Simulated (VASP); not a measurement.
# Electronic density of states of TiAl₃

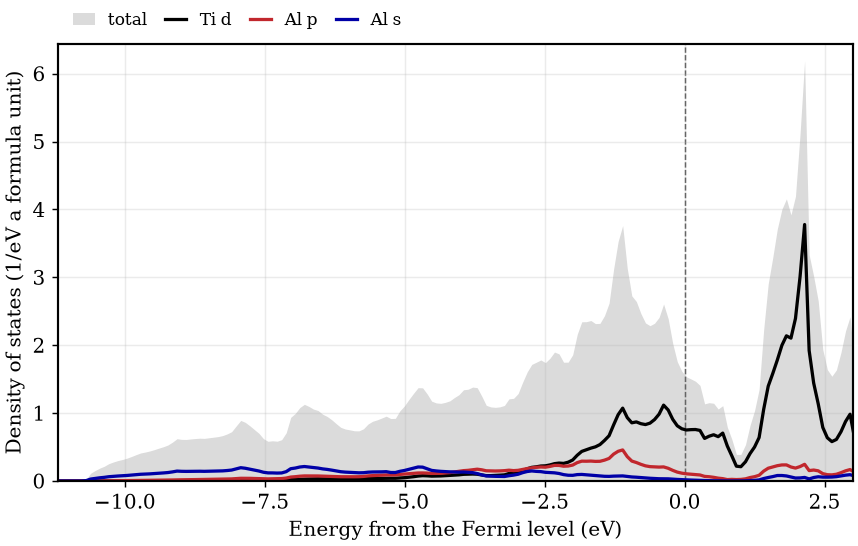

TiAl₃ in the tetragonal space group I4/mmm, with a = 3.813 Å and c = 8.558 Å. Computed with r²SCAN+rVV10 in VASP (10 × 10 × 10 k-points). The cell was relaxed with r²SCAN+rVV10. Zero is the Fermi level.

At the Fermi level there are 1.6 states per eV and formula unit. Free of electron–phonon enhancement, the electronic heat capacity that goes with it has γ = 3.7 mJ/(mol K²). From about −10.7 eV up to zero the filled states follow one another without a break and hold 13 electrons a formula unit. The run's other 8 electrons a formula unit lie deeper. The curves by orbital count only what lies inside spheres round the atoms. The run says nothing on whether this crystal structure is the stable one.

Run time: 69 s on 4 MPI ranks of Intel Xeon 6975P-C (Granite Rapids), shared host (VASP, SCF and DOS, r2SCAN+rVV10, TiAl3, 4 atoms, k-mesh 10×10×10, cutoff 400 eV).
